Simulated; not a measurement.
# Ni_Al in Al2O3 (R-3c), charge −1, part 2 of 2

One charge state (−1) of a substitutional impurity in Al2O3 (R-3c), run in a cell of 80 host atoms with 1 Al taken out and 1 Ni put in.

Plane-wave PAW DFT, PBEsol; relaxation and single points of a defect supercell at fixed charge in a uniform background.

So far: Set-up; Relaxing the atoms, PBEsol.

**2. Relaxing the atoms, PBEsol (continued)**

Level of this step: plane-wave PAW DFT, PBEsol; relaxation of all atoms of a defect supercell at fixed charge in a uniform background; PAW set soft_1.

The steps of the relaxation:

```csv
step,energy less that of the first step (eV),largest force component (eV/Å)
1,0.0000,2.4322
2,-1.7739,1.3048
3,-2.6485,0.1070
4,-2.6565,0.0412
5,-2.6570,0.0041
```

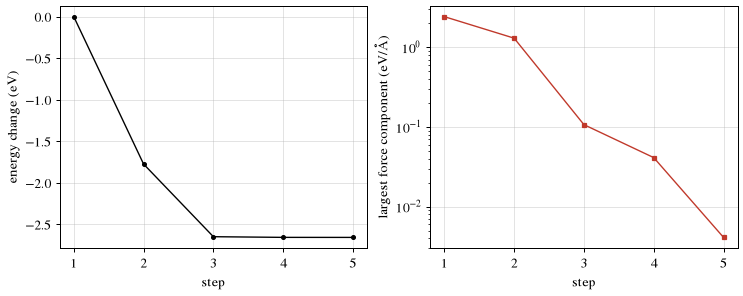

Energy and largest force along the relaxation.

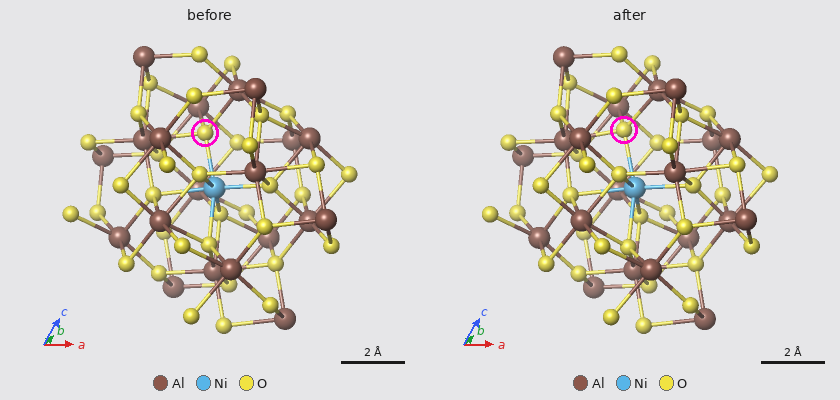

Before and after: the atoms that start within 5 Å of the centre. O20, which moves most, is ringed if it is among them.

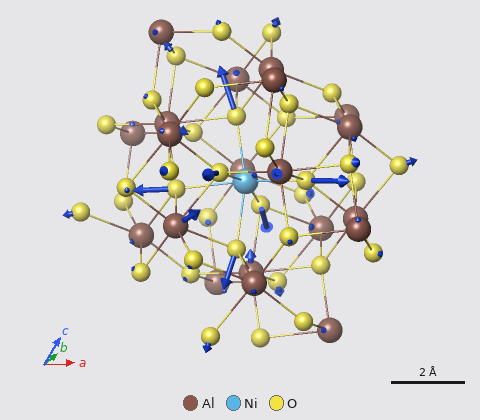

Displacements in the relaxation from the typed sites near the centre, exaggerated, the mean shift taken out; the longest in the cell stands for 0.11 Å.

The atoms that moved most (Å, from the sites as typed, ahead of the random displacement, the mean shift of all atoms taken out):

```csv
atom,dx,dy,dz,length
O20,-0.067,-0.087,0.034,0.115
O49,0.109,-0.015,0.034,0.115
O26,-0.041,0.102,0.034,0.115
O47,0.017,0.056,-0.066,0.089
O18,0.040,-0.043,-0.066,0.089
O25,-0.057,-0.014,-0.066,0.089
Al1,0.000,0.000,0.059,0.059
Al63,-0.004,-0.035,0.011,0.037
```

The largest force component ends at 0.0041 eV/Å, within the tolerance of 0.02 eV/Å. The energy fell by 2.66 eV, counted from the randomly displaced start.

Neighbours of Ni2 at the end:

```csv
atom,distance (Å)
O49,1.969
O20,1.969
O26,1.969
O18,2.069
O25,2.069
O47,2.069
Al1,2.610
Al53,2.765
Al33,2.765
Al63,2.765
```

**3. Single point on the relaxed structure**

Defect states can disperse in a cell of this size, so the energy is taken again at a 2×2×2 shifted mesh, on the relaxed structure. This run also reports how far each state near the gap is spread, and the spin density at the nuclei.

The sampling is now a 2×2×2 shifted mesh.

File qm1_M2.point/input.yaml:

```yaml
crystal:
  checkpoint: "../qm1_M2.relax.run"
  host: checkpoint
total_charge: -1
basis:
  ecutwfc: 420
  xc_grid: 2
hamiltonian:
  xc: pbesol
  pseudopotentials: { kind: paw, paw: { folder: soft_1 }, xc_functional: pbe }
kpoints:
  mp_grid: { grid: [2, 2, 2], shift: [0.5, 0.5, 0.5] }
magnetization:
  spin_polarized: true
  initial_magnetization: 2
  spin_locking: { lock_magnetization: hard }
scf:
  occupations: { method: fermi_dirac, width: 0.01 }
  max_iter: 80
output:
  forces: true
  eigenvalues: true
  charged_corrections:
    epsilon: [3.29, 3.29, 3.26]
    static_epsilon: [9.66, 9.66, 11.75]
    defect_position: [0.426023, 0.426023, 0.426023]
  eigenstates: { localisation: true }
  populations: true
  efg: {}
  band_densities: [{ bands: [v1, v1] }, { bands: [c1, c1] }]
  write_density: true
  write_potential: true
  volumetric_format: npy
checkpoint:
  read: "../qm1_M2.relax.run"
  write: "../qm1_M2.point.run"
  compress: false
  write_wavefunctions: false
  write_every: 100000
```

Run with:

```bash
> dft run input.yaml --threads 4 --pin off --max-ram 15073MiB --backend cpu --events-out ev --progress --plain --runs-dir out
```

Numbers of over 12 decimals in the logs are rounded to 6 here.

Output:

```text
[...]
Warning: at least one further symmetry operation maps every atom of the structure, as the run holds it, onto an atom to within 1.92e-5 (fractional), and is not used: to satisfy it, and what else the atoms miss by up to 2.00e-5, twice [...]
crystal.checkpoint: the structure is that of <dir>, a `relax` run, at its step 5: its result, under pbesol at a charge of -1 e; 80 atoms read, 1 with a starting moment; crystal.structure_sha256 for this input is
[...]
Crystal: 80 atoms, lattice volume = 684.717 Å³
Basis set: ecut = 420 eV, 13355 PW (Γ), exchange–correlation on 144×144×144 points (8 copies of the dense FFT grid, shifted against one another)
Bands: 281, of which v1, the nominal top of the filled ones, is band 200 counted from 1 (199 counted from 0)
Symmetry: 1 space group operations
[...]
k-points: 4 of 8 (time reversal used)
[...]
Stability of the state it starts from, as read at its close in the collinear treatment: not read negative (Ritz values of 1 − χ₀K, real part plus size of imaginary part, from 1.1 to 1.5, by its mixing steps under no symmetry); [...]
Starting moments: Σ|m| = 2 μB on 1 of 80 sites; this step starts from the density that it was given
[...]
iter 1 solved again at ethr=1.66e-7 eV; its pass at ethr=3.10e-3 eV (dr2=6.65e-4 eV) is discarded
[...]
SCF iter   6: F=-49095.739827 eV  HF=-49095.739827 eV  |F-HF|=2.04e-8  |Δ(HF+E_count)|=   2.11e-7  Δρ=2.28e-6 (↑1.79e-6 ↓2.28e-6)  dr2=8.21e-8  dr2_m=1.14e-9  M=2.000 μB ∫|m|=2.114 μB  ethr=2.50e-11  ⟨swp⟩=14.0  Hψ=15031  notcnv=0
SCF 1 converged in 6 iterations: F = -49095.739827 eV  dr2 = 8.21e-8
[...]
SCF converged after 6 iterations
[...]
Magnetization: 2.0000 μB (201.0000 up, 199.0000 down)
Absolute magnetization: 2.1099 μB (∫|ρ↑−ρ↓|, with the PAW one-centre terms)
[...]
Per-site moments (μB) at R_I (Å): [(-0.000593473, 0.779370), (1.514779, 0.812108), (3.1626558128782643e-5, 0.767213), [... 77 left out ...]
Free energy (F): -49095.739827 eV
[...]
Internal energy: -49095.739827 eV  (E = F + TS)
E sigma→0 (E₀):  -49095.739827 eV
Fermi energy:    10.681004 (↑ 11.826418, ↓ 10.663485) eV
[...]
--- Forces (eV/Å), atoms counted from 1 ---
  atom   1  Al     0.00031043    -0.00036347     0.00211497
  atom   2  Ni    -0.00067277     0.00049326    -0.01297985
  [... 15 atoms left out ...]
  atom  18  O     -0.00034969     0.00654961     0.00506637
  [... 1 atom left out ...]
  atom  20  O     -0.00704317     0.00588596     0.00164909
  [... 4 atoms left out ...]
  atom  25  O      0.00620582    -0.00318807     0.00465514
  atom  26  O      0.00835295     0.00416441     0.00092231
  [... 20 atoms left out ...]
  atom  47  O     -0.00612089    -0.00355210     0.00568747
  [... 1 atom left out ...]
  atom  49  O     -0.00053080    -0.00912470     0.00236074
  [... 3 atoms left out ...]
  atom  53  Al    -0.00242110     0.00270597     0.00457840
  [... 9 atoms left out ...]
  atom  63  Al    -0.00160101    -0.00303461     0.00453906
  [... 17 atoms left out ...]
  max |Σ_I F_I| component: 2.73e-5 eV/Å
--- PAW observables at the nuclei: V_zz in 10²¹ V/m², potentials from the cell's mean, atoms counted from 1 ---
  atom   1  Al V_zz =    +0.374737   η = 0.0009   by run symmetry: allowed
            electrostatic potential = -1231.613667 V   contact ρ = 10081.603028 e/Å³   contact ρ_s (e/Å³): all electrons -0.023882, valence -0.024135
  atom   2  Ni V_zz =    -0.274857   η = 0.0099   by run symmetry: allowed
[...]
atom  18  O  V_zz =    -3.670172   η = 0.5192   by run symmetry: allowed
[...]
atom  20  O  V_zz =    -3.711184   η = 0.5104   by run symmetry: allowed
[...]
atom  25  O  V_zz =    -3.670352   η = 0.5191   by run symmetry: allowed
[...]
atom  26  O  V_zz =    -3.711190   η = 0.5105   by run symmetry: allowed
[...]
atom  47  O  V_zz =    -3.669839   η = 0.5192   by run symmetry: allowed
[...]
atom  49  O  V_zz =    -3.710875   η = 0.5106   by run symmetry: allowed
[...]
atom  53  Al V_zz =    +0.475193   η = 0.5743   by run symmetry: allowed
[...]
atom  63  Al V_zz =    +0.474895   η = 0.5752   by run symmetry: allowed
[...]
F Makov-Payne    = n/a  (the rows are of the electrons' constant alone; dft place-levels tells what screens the charge)
[...]
--- Band table (eV; the first three rows and the last of 8) ---
[...]
[... further k-points left out ...]
--- Löwdin populations: 80 sites ---
  site symbol       q [e]    m [muB]
     0     Al      1.7906    -0.0030
     1     Ni     16.8389     1.4657
  [... 15 atoms left out ...]
    17      O      6.8019     0.0822
  [... 1 atom left out ...]
    19      O      6.8083     0.0889
  [... 4 atoms left out ...]
    24      O      6.8019     0.0822
    25      O      6.8083     0.0889
  [... 20 atoms left out ...]
    46      O      6.8019     0.0822
  [... 1 atom left out ...]
    48      O      6.8083     0.0889
  [... 3 atoms left out ...]
    52     Al      1.7753    -0.0019
  [... 9 atoms left out ...]
    62     Al      1.7753    -0.0019
  [... 17 atoms left out ...]
  spilling = 0.007831 (of n_electrons = 400.000000)
--- Band densities, each state counted as filled ---
  window                                       electrons  max residual (eV)  cut levels
  bands: [v1, v1]                    1.000000 + 1.000000             3.1e-4           0
  bands: [c1, c1]                    1.000000 + 1.000000             3.1e-4           0
```

The job ended after 2.8 min (4 threads of Arm Neoverse V1, shared host; peak memory 4.1 GiB; 11 min of CPU time).

Reading the cycles: dr2 is the Hartree energy of the density residual (eV), the measure of convergence; HF is the Harris–Foulkes estimate of the energy, which meets the free energy F at convergence.

Under PBEsol at a 2×2×2 shifted mesh the largest force component on this structure is 0.01 eV/Å.

States next to the filling edge at the first k-point, on the run's own zero (eigenstates.tsv). The participation number counts the atoms that a state is spread over, of 80; bands count from 0.

```csv
spin,band,energy (eV),occupation,participation,largest share on,share
down,193,7.477,1.00,17.1,O18,0.12
down,194,7.616,1.00,38.3,O26,0.05
down,195,7.631,1.00,31.5,O20,0.07
down,196,9.547,1.00,1.4,Ni2,0.85
down,197,9.555,1.00,1.4,Ni2,0.85
down,198,9.630,1.00,1.4,Ni2,0.85
down,199,11.703,0.00,1.8,Ni2,0.75
down,200,11.710,0.00,1.8,Ni2,0.74
down,201,13.980,0.00,79.3,O36,0.01
down,202,15.460,0.00,78.7,O15,0.01
down,203,16.486,0.00,66.0,Al12,0.02
up,195,7.581,1.00,39.4,O20,0.05
up,196,8.651,1.00,1.5,Ni2,0.81
up,197,8.663,1.00,1.6,Ni2,0.80
up,198,8.738,1.00,1.6,Ni2,0.80
up,199,9.656,1.00,3.0,Ni2,0.56
up,200,9.673,1.00,3.0,Ni2,0.55
up,201,13.970,0.00,79.4,O36,0.01
up,202,15.450,0.00,78.8,O38,0.01
up,203,16.482,0.00,66.1,Al12,0.02
up,204,16.623,0.00,61.1,O16,0.03
up,205,16.724,0.00,72.0,Al31,0.02
```

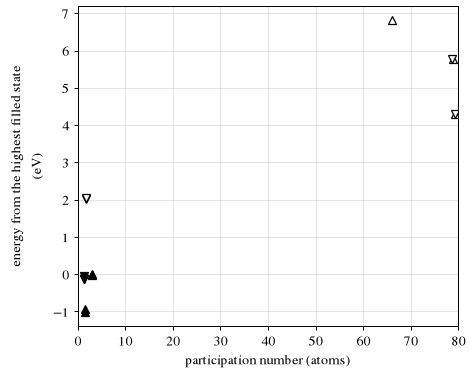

States next to the filling edge at the first k-point: energy against spread. Filled marks are occupied, open marks empty; triangles up and down are the spins.

Under PBEsol at the first k-point of a 2×2×2 shifted mesh, the highest filled state is spin up, spread over 3 of 80 atoms, and the lowest empty one, 2.03 eV above it, is spin down, spread over 2 of 80 atoms.

Löwdin populations of the atoms near the centre, and their excess over far atoms of the same element, which can also hold differences between inequivalent host sites (the log counts sites from 0):

```csv
atom,distance from the centre (Å),electrons,excess
Ni2,0.01,16.839,-
O49,1.97,6.808,0.030
O20,1.98,6.808,0.030
O26,1.98,6.808,0.030
O18,2.06,6.802,0.024
O47,2.06,6.802,0.024
O25,2.06,6.802,0.024
Al1,2.60,1.791,0.036
```

The largest moments in the atoms' spheres: Ni2 1.51, O18 0.06, O47 0.06, O25 0.06, O20 0.06, O49 0.06 μB.

Contact couplings A = (2/3) μ0 ge μB gN μN ρs / (2S h), for each element's most abundant magnetic isotope:

```csv
atom,isotope,distance from the centre (Å),contact spin density (e/Å³),A (MHz)
Ni2,61Ni,0.01,-2.27,67.2
O26,17O,1.98,0.492,-22.1
O49,17O,1.97,0.492,-22.1
O20,17O,1.98,0.492,-22.1
O18,17O,2.06,0.485,-21.8
O25,17O,2.06,0.485,-21.8
O47,17O,2.06,0.485,-21.8
Al33,27Al,2.76,-0.0247,-2.1
Al53,27Al,2.76,-0.0247,-2.1
Al63,27Al,2.76,-0.0247,-2.1
```

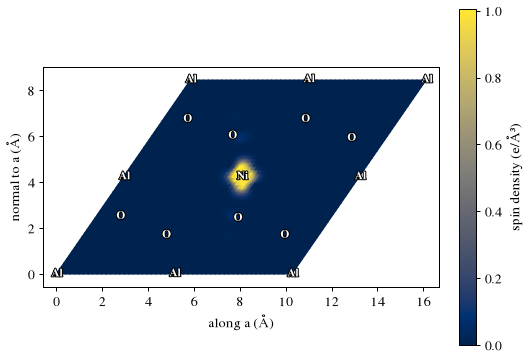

Spin density in the ac plane at fractional y = 0.426, through the centre, with atoms of Ni and O and Al within 0.45 Å of it.

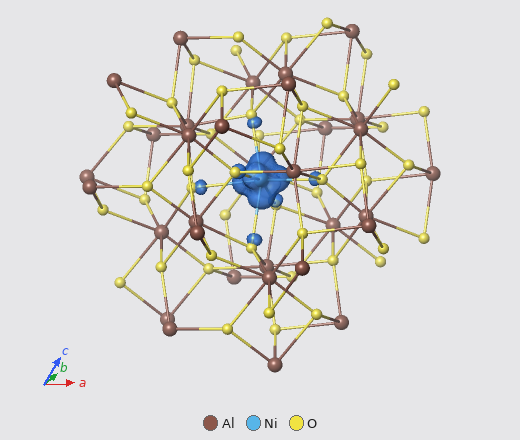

Surface of spin density = 0.16 e/Å³, which holds about 70 % of the integral of its size. Atoms within 5.5 Å of the centre are drawn.

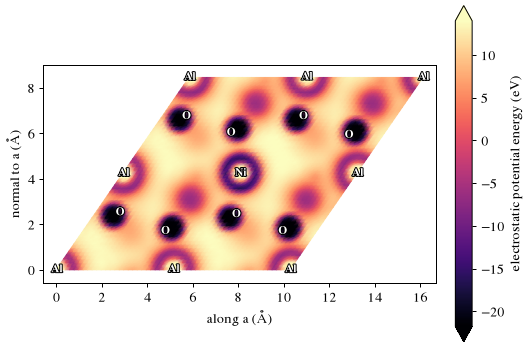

Electrostatic potential energy in the ac plane at fractional y = 0.426, through the centre, with atoms of Ni and O and Al within 0.45 Å of it. With pseudopotentials it is smooth inside the atoms' cores, unlike the true potential.

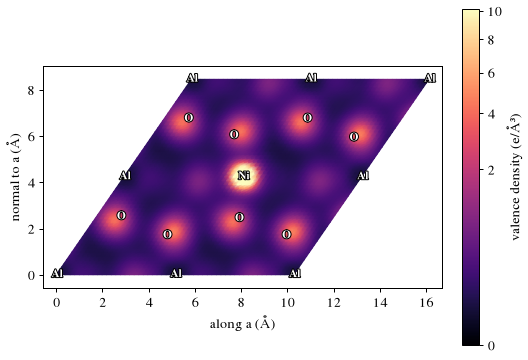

Valence density in the ac plane at fractional y = 0.426, through the centre, with atoms of Ni and O and Al within 0.45 Å of it. It is the smooth field of the valence electrons, not physical close to the nuclei. The colour scale is stretched toward low values.

**4. What came out**

```yaml
charge: −1
total_moment: 2.00 μB, locked in the input
energy_gained_in_the_first_finished_relaxation_of_this_state_as_set_up: 2.66 eV, from the randomly displaced start
largest_displacement_from_the_ideal_sites: 0.11 Å
neighbours_of_ni2: O 1.97, O 1.97, O 1.97, O 2.07, O 2.07, O 2.07 Å
correction_by_place_levels_image_charge_and_alignment_pbesol: 0.13 eV
move_of_ni2_off_its_site: 0.01 Å
highest_filled_state_at_the_first_k_point: spin up, spread over 3 of 80 atoms
lowest_empty_state_at_the_first_k_point: 2.03 eV above it, spin down, spread over 2 of 80 atoms
largest_moment_in_an_atom_s_sphere: 1.51 μB on Ni2
largest_contact_hyperfine_coupling: 67 MHz (61Ni, Ni2)
```

At charge −1 the cell relaxes by 2.66 eV from its start (a figure that depends in part on that start) in its first finished relaxation; after the last one (PBEsol) atoms stand up to 0.11 Å from the ideal sites; at the first k-point the highest filled state is spread over 3 of 80 atoms and the lowest empty one lies 2.03 eV above it. place-levels (PBEsol) holds charge −1 at 2 μB (lowest) and 0 μB (1.04 eV over the lowest), and puts (0/−1) at 2.15 eV and (−1/−2) at 5.57 eV above the valence top, with a gap of 6.04 eV. The energy fell by 2.657 eV from the randomly displaced start; against the sites as typed, O20 ends farthest off, by 0.11 Å, once the mean shift is taken out. Against a neutral run at the same places, place-levels reads the difference in charge as narrow (1.33 Å where it is widest against the cell, wide from 1.36 Å); the carrier so read can be that of either run. What this leaves open: PBEsol makes the gap too small and tends to spread out bound carriers.

[Logs are printed without paths, hosts, clocks, repeated set-up lines and the standing remarks that a program may print on its own settings, such as how far it seeks lower states.]

[Hosts, paths, dates, database ids (printed as entryN), source tags and the programs' standing remarks are cut or masked in the printed files.]

[A defect's name tells the site on which it was built; relaxed atoms can leave that site.]

[For some hosts the program warned that the k-mesh of the response run may be too coarse for force constants and the static dielectric constant; such warnings are not shown here.]
